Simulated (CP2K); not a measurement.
# CH2ClF (chlorofluoromethane): AM1

What is the vertical ionisation energy of CH2ClF (chlorofluoromethane) at AM1? 

The calculation is run with CP2K 2026.2.

**The experiment to reproduce.**

NIST CCCBDB quotes, for the gas: dipole moment 1.82 D.

The runs below are set against these values where they give the same quantity.

## 1. The structure to begin with

CH2ClF has 5 atoms, charge 0, and is taken as a singlet. SMILES: `FCCl`. The coordinates come from a PBE0-D4/def2-TZVP relaxation.

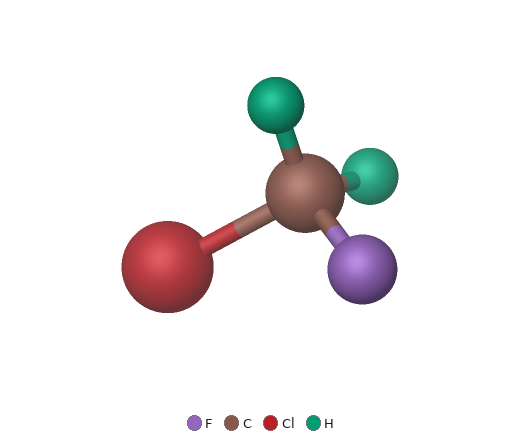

The structure, seen from a chosen angle (fluorine purple, carbon brown, chlorine red, hydrogen teal).

## 2. The energy at AM1

The input, molecule.xyz:

```xyz
5

F     -0.970450     0.560520     0.766500
C      0.083560     0.089320     0.058070
Cl    -0.422970    -1.232890    -0.998060
H      0.832130    -0.302600     0.745580
H      0.477720     0.885670    -0.572080
```

The input, run.inp:

```
&GLOBAL
  PROJECT_NAME run
  RUN_TYPE ENERGY
  PRINT_LEVEL MEDIUM
&END GLOBAL
&FORCE_EVAL
  METHOD QUICKSTEP
  &DFT
    &QS
      METHOD AM1
      EPS_DEFAULT 1.0E-10
      &SE
        &COULOMB
          CUTOFF [angstrom] 50
          RC_RANGE [angstrom] 0
        &END COULOMB
        &EXCHANGE
          CUTOFF [angstrom] 50
          RC_RANGE [angstrom] 0
        &END EXCHANGE
      &END SE
    &END QS
    &POISSON
      PERIODIC NONE
      POISSON_SOLVER ANALYTIC
    &END POISSON
    &SCF
      SCF_GUESS ATOMIC
      EPS_SCF 1.0E-07
      MAX_SCF 150
      &DIAGONALIZATION
        ALGORITHM STANDARD
      &END DIAGONALIZATION
      &MIXING
        METHOD DIRECT_P_MIXING
        ALPHA 0.4
      &END MIXING
    &END SCF
    &PRINT
      &MOMENTS
        PERIODIC F
        REFERENCE COM
        MAX_MOMENT 1
      &END MOMENTS
      &MO ON
        ENERGIES T
        OCCUPATION_NUMBERS T
        NDIGITS 6
        &EACH
          QS_SCF 0
        &END EACH
        ADD_LAST NUMERIC
      &END MO
      &HIRSHFELD OFF
      &END HIRSHFELD
    &END PRINT
  &END DFT
  &SUBSYS
    &CELL
      ABC 11.8 12.1 11.8
      PERIODIC NONE
    &END CELL
    &TOPOLOGY
      COORD_FILE_NAME molecule.xyz
      COORD_FILE_FORMAT XYZ
      &CENTER_COORDINATES
      &END CENTER_COORDINATES
    &END TOPOLOGY
  &END SUBSYS
&END FORCE_EVAL
```

Started as:

```sh
$ OMP_NUM_THREADS=1 cp2k.psmp -i run.inp > run.out 2>&1
```

The log of the run, cut to the lines that bear on the results:

```text
CP2K| version string:                                       CP2K version 2026.2
[...]
 GLOBAL| Method name                                                        CP2K
[...]
 GLOBAL| Run type                                                         ENERGY
[...]
                             - Atoms:                                          5
[...]
                             - Spherical basis functions:                     14
[...]
 Number of electrons:                                                         20
[...]
     1 P_Mix/Diag. 0.40E+00    0.0     0.59344518       -34.0070657796 -3.40E+01
[...]
    18 DIIS/Diag.  0.48E-07    0.0     0.00000005       -37.2958211091 -1.92E-13
  *** SCF run converged in    18 steps ***
  Core-core repulsion energy [eV]:                            963.61181359369607
  Core Hamiltonian energy [eV]:                             -1668.61493522854357
  Two-electron integral energy [eV]:                         -619.73556561972237
  Electronic energy [eV]:                                   -1978.48271803840498
  Total energy [eV]:                                        -1014.87090444470857
  Atomic reference energy [eV]:                              1012.10313909296258
  Heat of formation [kcal/mol]:                               -63.82619033834835
[...]
 SE_DIPOLE| Moment [Debye]         -1.63385956      -0.69886016      -0.19077057
 SE_DIPOLE| Derivative [a.u.]       0.00000000       0.00000000       0.00000000
 ENERGY| Total FORCE_EVAL ( QS ) energy [hartree]            -37.295821109082851
[...]
```

It took 0.22 s on 1 thread of Arm Neoverse V2, shared host.

## 3. The doublet cation at the same level

molecule.xyz is that of step 2.

The input, qs.inp:

```
&FORCE_EVAL
 METHOD QUICKSTEP
 &DFT
  CHARGE 1
  MULTIPLICITY 2
  UKS T
  &QS
   METHOD AM1
   EPS_DEFAULT 1.0E-10
   &SE
    &COULOMB
     CUTOFF [angstrom] 50
     RC_RANGE [angstrom] 0
    &END COULOMB
    &EXCHANGE
     CUTOFF [angstrom] 50
     RC_RANGE [angstrom] 0
    &END EXCHANGE
   &END SE
  &END QS
  &POISSON
   PERIODIC NONE
   POISSON_SOLVER ANALYTIC
  &END POISSON
  &SCF
   SCF_GUESS ATOMIC
   EPS_SCF 1.0E-07
   MAX_SCF 150
   &DIAGONALIZATION
    ALGORITHM STANDARD
   &END DIAGONALIZATION
   &MIXING
    METHOD DIRECT_P_MIXING
    ALPHA 0.4
   &END MIXING
  &END SCF
  &PRINT
   &MOMENTS
    PERIODIC F
    REFERENCE COM
    MAX_MOMENT 1
   &END MOMENTS
   &MO ON
    ENERGIES T
    OCCUPATION_NUMBERS T
    NDIGITS 6
    &EACH
     QS_SCF 0
    &END EACH
    ADD_LAST NUMERIC
   &END MO
   &HIRSHFELD OFF
   &END HIRSHFELD
  &END PRINT
 &END DFT
 &SUBSYS
  &CELL
   ABC 11.8 12.1 11.8
   PERIODIC NONE
  &END CELL
  &TOPOLOGY
   COORD_FILE_NAME molecule.xyz
   COORD_FILE_FORMAT XYZ
   &CENTER_COORDINATES
   &END CENTER_COORDINATES
  &END TOPOLOGY
 &END SUBSYS
&END FORCE_EVAL
&GLOBAL
 PROJECT_NAME qs
 RUN_TYPE ENERGY
 PRINT_LEVEL MEDIUM
&END GLOBAL
```

Started as:

```sh
$ OMP_NUM_THREADS=1 cp2k.psmp -i qs.inp -o qs.out
```

The log of the run, cut to the lines that bear on the results:

```text
CP2K| version string:                                       CP2K version 2026.2
[...]
 GLOBAL| Method name                                                        CP2K
[...]
 GLOBAL| Run type                                                         ENERGY
[...]
                             - Atoms:                                          5
[...]
                             - Spherical basis functions:                     14
[...]
 Number of electrons:                                                         10
[...]
     1 P_Mix/Diag. 0.40E+00    0.0     0.29195599       -33.3282930070 -3.33E+01
[...]
    26 DIIS/Diag.  0.11E-06    0.0     0.00000007       -36.8749995241 -8.74E-13
  *** SCF run converged in    26 steps ***
  Core-core repulsion energy [eV]:                            963.61181359369607
  Core Hamiltonian energy [eV]:                             -1606.25273250148007
  Two-electron integral energy [eV]:                         -721.55769570310918
  Electronic energy [eV]:                                   -1967.03158035303454
  Total energy [eV]:                                        -1003.41976675933847
  Atomic reference energy [eV]:                              1012.10313909296258
  Heat of formation [kcal/mol]:                               200.24333890696988
[...]
 SE_DIPOLE| Moment [Debye]         -2.73682766       0.36551351       1.06574414
 SE_DIPOLE| Derivative [a.u.]       0.00000000       0.00000000       0.00000000
 ENERGY| Total FORCE_EVAL ( QS ) energy [hartree]            -36.874999524053059
[...]
```

Run time: 0.22 s. Hardware: 1 thread of Arm Neoverse V2, shared host.

## 4. Summary of results

At AM1:

| quantity | value |
| --- | --- |
| singlet CH2ClF: total energy | -37.29582 Eh |
| singlet CH2ClF: dipole moment | 1.79 D |
| singlet CH2ClF: HOMO energy | -11.62 eV |
| singlet CH2ClF: heat of formation | -63.8 kcal/mol |
| doublet cation: total energy | -36.87500 Eh |
| doublet cation: HOMO energy (highest over α and β) | -19.21 eV |
| doublet cation: heat of formation | 200.2 kcal/mol |
| vertical ionisation energy (to the doublet cation) | 11.451 eV |

The vertical ionisation energy comes to 11.45 eV (1105 kJ/mol). The measured dipole moment is 1.82 D (NIST CCCBDB); the computed value is 0.03 D (1.8 %) too low.
